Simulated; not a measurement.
## Single-point calculation of SiC

- system: SiC (8 atoms in the cell)
- method: DFT LDA, scalar-relativistic, plane waves, PAW, PAW set soft_1, no spin polarisation

The structure derives from a Materials Project entry. Figures and captions count atoms from 1; the log counts them from 0 in places.

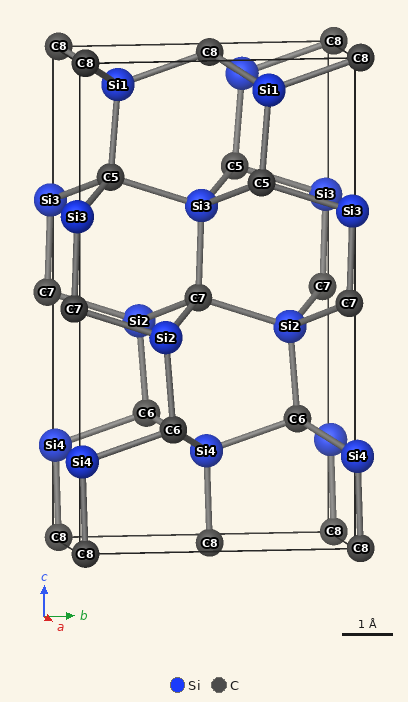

Fig. 1: The structure as given in the input (ball-and-stick view of the cell 2 times as large as that of the calculation, set on its symmetry axes, seen slightly off an axis; atoms are numbered from 1 in the order of the input). An atom can appear more than once, as a periodic image. Near neighbours in the periodic cell (some may lie outside the picture): Si has 4 C at 1.88 to 1.99 Å; C has 4 Si at 1.88 to 1.99 Å.

Input
```yaml
crystal:
  lattice:
    - [3.0584677755, 0.0, 0.0]
    - [-1.5292338877, 2.8341205456, 0.0]
    - [0.0, 0.0, 10.0120151167]
  atoms:
    - { symbol: Si, position: [0.6873371001, 0.3746742001, 0.9378428256] }
    - { symbol: Si, position: [0.3126628999, 0.6253257999, 0.4378428256] }
    - { symbol: Si, position: [-0.0090300749, -0.0180601498, 0.6879007609] }
    - { symbol: Si, position: [0.0090300749, 0.0180601498, 0.1879007609] }
    - { symbol: C, position: [0.6604006245, 0.3208012491, 0.7498079005] }
    - { symbol: C, position: [0.3395993755, 0.6791987509, 0.2498079005] }
    - { symbol: C, position: [-0.020453165, -0.0409063301, 0.500447513] }
    - { symbol: C, position: [0.020453165, 0.0409063301, 0.000447513] }
basis:
  ecutwfc: 520.0
kpoints:
  mp_grid: { grid: [12, 12, 4] }
hamiltonian:
  xc: lda
  pseudopotentials: { kind: paw, paw: { folder: soft_1 } }
scf:
  occupations: { method: gaussian, width: 0.05 }
output:
  forces: true
  stress: true
  eigenvalues: true
  write_density: true
  write_potential: true
  elf: true
  volumetric_format: npy
```

Run on 2 threads of Arm Neoverse N1, 98 GiB of memory available, shared host.

Command:
```bash
dft run input.yaml --threads 2 --pin off --max-ram 4096MiB --backend cpu --events-out ev --progress --plain --runs-dir out
```

The program's output
```
Warning: [file] the record states the generating functional pbe (its physics header spells it `PBE`), which answers neither for hamiltonian.xc's functional nor for the lda family's — results may be inconsistent (PPs are generated against a specific XC)
Warning: [file] the record states the generating functional pbe (its physics header spells it `PBE`), which answers neither for hamiltonian.xc's functional nor for the lda family's — results may be inconsistent (PPs are generated against a specific XC)
Engine: dft, aarch64-unknown-linux-gnu
Pseudopotentials: kind: paw
Pseudopotential: Si, paw, valence charge 4, recommended cutoff 420 eV (normal), [file]
Pseudopotential: C, paw, valence charge 4, recommended cutoff 420 eV (normal), [file]
Functional definition: SPW92
  exchange = slater_x
  correlation = pw_c
Crystal: 8 atoms, lattice volume = 86.785 Å³
Basis set: ecut = 520 eV, 2307 PW (Γ)
Bands: 24, of which v1, the nominal top of the filled ones, is band 16 counted from 1 (15 counted from 0)
Symmetry: 4 space group operations
Space group: Cmc21 (ITA 36), of the structure as read, at distance tolerance 4.4e-5 Å
k-points: 129 of 576 (time reversal used)
Non-local potential: Si, projectors of the file, l = 0: 2, l = 1: 2, l = 2: 1
Non-local potential: C, projectors of the file, l = 0: 2, l = 1: 2, l = 2: 1
PAW form: soft (Blöchl's): semilocal exchange-correlation on the pseudo side does not see the compensation charge
PAW frozen core: Si, regenerated for the run's functional, and the local potential with it (the file was generated under x = pbe(κ = 0.804, μ = 0.2195149727645171), c = pbe(β = 0.06672455060314922))
PAW frozen core: C, regenerated for the run's functional, and the local potential with it (the file was generated under x = pbe(κ = 0.804, μ = 0.2195149727645171), c = pbe(β = 0.06672455060314922))
PAW one-centre angular grid: Si, 110 points (default); XC on 64 Gauss nodes
PAW one-centre angular grid: C, 110 points (default); XC on 64 Gauss nodes
Initial density: superposition of atomic densities (chi_scale 0.1, normalization cell, long waves kept (reshape's long-wave potential 0.00 eV rms))
Initial wavefunctions: pseudopotential atomic-orbital guess
Functional: x = slater, c = lda
SCF iter   1: F=—  HF=-3413.845290 eV  |F-HF|=—  |Δ(HF+E_count)|=         —  Δρ=1.29e-1  dr2=1.80e1  ethr=3.10e-3  ⟨swp⟩=6.5  Hψ=17869  notcnv=0  defer=9
preconditioner: auto → none  [insulator: Δε(μ)=3.532 eV  Ē_g=12.234 eV  σ=0.050 eV  W_gap=1.00  n_scr=12 (ndim 8)  ℏωp=22.5 eV  f_vac=0.000  D(μ)=0.00/eV (n_scr^D=0)  ε∞_Penn≈4.4]
SCF iter   2: F=—  HF=-3408.307704 eV  |F-HF|=—  |Δ(HF+E_count)|=    5.54e0  Δρ=3.16e-2  dr2=6.05e-1  ethr=3.10e-3  ⟨swp⟩=4.0  Hψ=8124  notcnv=0  defer=377
SCF iter   3: F=—  HF=-3408.161903 eV  |F-HF|=—  |Δ(HF+E_count)|=   1.46e-1  Δρ=1.11e-2  dr2=5.53e-2  ethr=1.89e-3  ⟨swp⟩=2.7  Hψ=4996  notcnv=0  defer=377
SCF iter   4: F=—  HF=-3408.153023 eV  |F-HF|=—  |Δ(HF+E_count)|=   8.88e-3  Δρ=8.11e-4  dr2=1.55e-3  ethr=1.73e-4  ⟨swp⟩=2.9  Hψ=5043  notcnv=0  defer=377
SCF iter   5: F=—  HF=-3408.152659 eV  |F-HF|=—  |Δ(HF+E_count)|=   3.64e-4  Δρ=2.81e-4  dr2=1.32e-4  ethr=4.84e-6  ⟨swp⟩=2.0  Hψ=4221  notcnv=0  defer=377
SCF iter   6: F=—  HF=-3408.152634 eV  |F-HF|=—  |Δ(HF+E_count)|=   2.53e-5  Δρ=7.76e-5  dr2=4.04e-6  ethr=4.11e-7  ⟨swp⟩=2.0  Hψ=4217  notcnv=0  defer=377
SCF iter   7: F=—  HF=-3408.152634 eV  |F-HF|=—  |Δ(HF+E_count)|=   6.15e-7  Δρ=1.77e-5  dr2=1.59e-7  ethr=1.26e-8  ⟨swp⟩=2.4  Hψ=4764  notcnv=0  defer=377
SCF iter   8: F=-3408.152634 eV  HF=-3408.152634 eV  |F-HF|=1.74e-10  |Δ(HF+E_count)|=   2.87e-8  Δρ=3.27e-6  dr2=4.23e-9  ethr=3.13e-10  ⟨swp⟩=17.7  Hψ=26632  notcnv=0
SCF 1 converged in 8 iterations: F = -3408.152634 eV  dr2 = 4.23e-9
  greatest PAW one-centre occupation: 0.636 electrons in one spin orbital (limit 2), on the C atom at site 7 (counted from 0), in its partial waves of l = 0
SCF converged after 8 iterations
Free energy (F): -3408.152634 eV
Harris-Foulkes:  -3408.152634 eV  (|F-HF|=1.74e-10)
Internal energy: -3408.152634 eV  (E = F + TS)
E sigma→0 (E₀):  -3408.152634 eV
Fermi energy:    9.741395 eV
--- Per-component energies (eV) ---
  E_band       = 93.810661
  E_kinetic    = 523.091415
  E_local      = -402.441955  (includes V_loc(G=0)·N_el)
  E_nonlocal   = 186.927783
  E_hartree    = 129.157515
  E_xc         = -415.931168
  E_vxc        = -430.273450  (∫ρ·V_xc dr)
  E_paw        = -2309.304614  (= ΣΔE_a)
  E_vpaw       = -41.807726  (= ΣTr[D̂ρ^β])
  E_aug_tail   = 0.000043  (compensation charges beyond the density's cutoff)
  E_ewald      = -1120.240306
  E_core_change = 0.588653  (= ΣΔE_core)
  E_smearing   = -0.000000  (= −TS)
  E_closure    = -0.000000  (closes the sum)
  Σ components = -3408.152634   (vs F -3408.152634, Δ=0.00e0)
--- Forces (eV/Å), atoms counted from 1 ---
  atom   1  Si    -0.00000000    -0.25849946     0.16702927
  atom   2  Si     0.00000000     0.25849946     0.16702927
  atom   3  Si    -0.00000000    -0.05175394     0.25121088
  atom   4  Si     0.00000000     0.05175394     0.25121088
  atom   5  C      0.00000000     0.47033906    -0.26028459
  atom   6  C     -0.00000000    -0.47033906    -0.26028459
  atom   7  C      0.00000000     0.36964180    -0.15793878
  atom   8  C     -0.00000000    -0.36964180    -0.15793878
  max |Σ_I F_I| component: 3.36e-5 eV/Å
--- Stress (GPa, compression-positive) ---
       -4.804842      -0.000000      -0.000000
       -0.000000     -32.078756       0.000000
        0.000000       0.000000      -2.562735
  P = ⅓ Tr σ = -13.1488 GPa (-131.488 kbar)
--- Band table (eV; the first three rows and the last of 129) ---
  k-point 0: bands = ["-6.3066", "-5.1163", "-5.0567", "-2.5957", "0.4033", "4.6668", "4.7324", "7.1233", "7.5951", "7.6568", "7.6913", "8.0879", "8.3878", "8.3880", "8.8536", "8.9700", "12.6171", "13.2991", "13.6845", "13.9683", "14.9377", "15.0227", "15.3400", "15.6559"]
  k-point 1: bands = ["-6.2288", "-5.6137", "-4.4319", "-2.9615", "0.8896", "3.2899", "6.0939", "7.1752", "7.4033", "7.6947", "7.8778", "7.9661", "8.3282", "8.4911", "8.5308", "8.9088", "12.6816", "13.1182", "13.8528", "14.0398", "15.0018", "15.0435", "15.4111", "15.6419"]
  k-point 2: bands = ["-5.9965", "-5.9965", "-3.6879", "-3.6879", "1.9721", "1.9721", "7.1375", "7.1375", "7.5188", "7.5188", "7.8040", "7.8040", "8.1818", "8.1818", "8.7451", "8.7451", "12.8628", "12.8628", "14.0443", "14.0443", "15.0653", "15.0653", "15.5564", "15.5564"]
  k-point 128: bands = ["-3.0193", "-3.0193", "-1.5267", "-1.5267", "1.4733", "1.4733", "2.3207", "2.3207", "4.0808", "4.0808", "4.7397", "4.7397", "5.3751", "5.3751", "7.2683", "7.2683", "12.5356", "12.5356", "14.1533", "14.1533", "15.1005", "15.1005", "15.8100", "15.8100"]
```

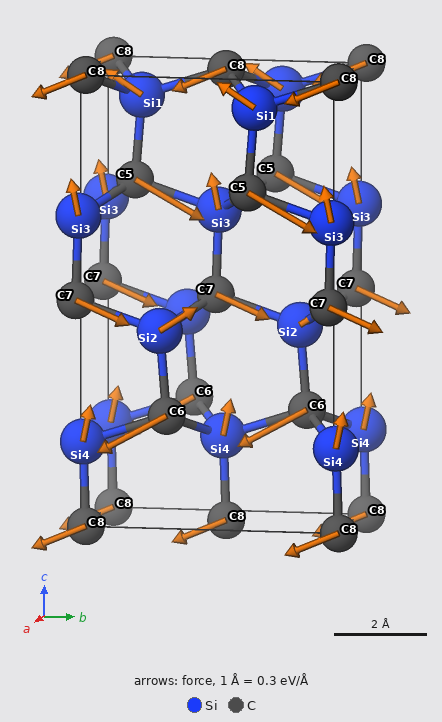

Fig. 2: Forces on the atoms as orange arrows (ball-and-stick view of the cell 2 times as large as that of the calculation, set on its symmetry axes, seen slightly off an axis; atoms are numbered from 1 in the order of the input). The largest act on C5, C6 (0.54 eV/Å); C7, C8 (0.40 eV/Å); Si1, Si2 (0.31 eV/Å); Si3, Si4 (0.26 eV/Å). The geometry is not a stationary point of this energy.

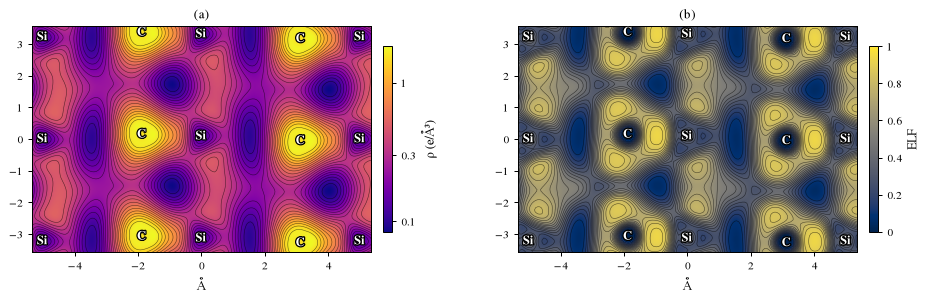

Fig. 3: (a) valence pseudo-density; (b) ELF on the (11̄0) plane of the conventional cell. Atoms in the plane: Si and C. Away from the nuclei the density in this plane falls to 0.08 e/Å³ at its lowest. In a PAW calculation such maps are meaningful between the atoms, not at the nuclei.

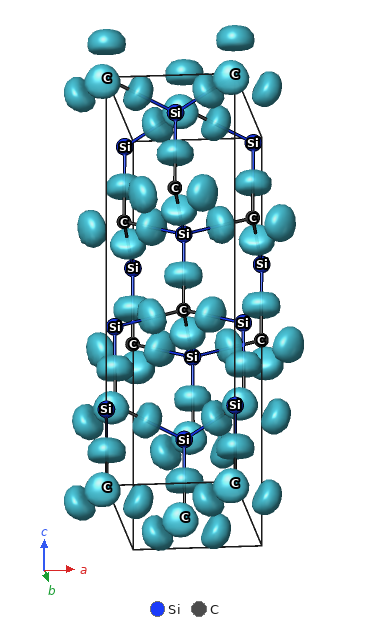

Fig. 4: Isosurface of the ELF at 0.85 (cyan), seen at an oblique angle. Only the valence region is drawn (cores and ρ < 0.01 e/Å³ removed). Sticks mark near contacts. The outline is the cell set on symmetry axes. Profiles from the grid: Si–C (1.88 Å): the ELF peaks at about 0.95 between the atoms, as expected for localised, shared-pair bonding. Si–C (1.97 Å): the ELF peaks at about 0.90 between the atoms, which marks a shared electron pair.

Summary

| quantity | value |
| --- | --- |
| outcome | converged |
| space group (tolerance 0.01 Å) | Cmc2₁ (36) |
| electrons treated | 32 |
| free energy | −3408.1526 eV |
| Fermi energy | 9.741 eV |
| gap on the k-point mesh | 1.54 eV |
| pressure | −13.15 GPa |
| largest force (length of the vector) | 0.538 eV/Å |
| wall time | 42 s (CPU time 83 s) |
| peak memory | 0.53 GiB |

Notes

The program warns: the PAW datasets were made with another functional.
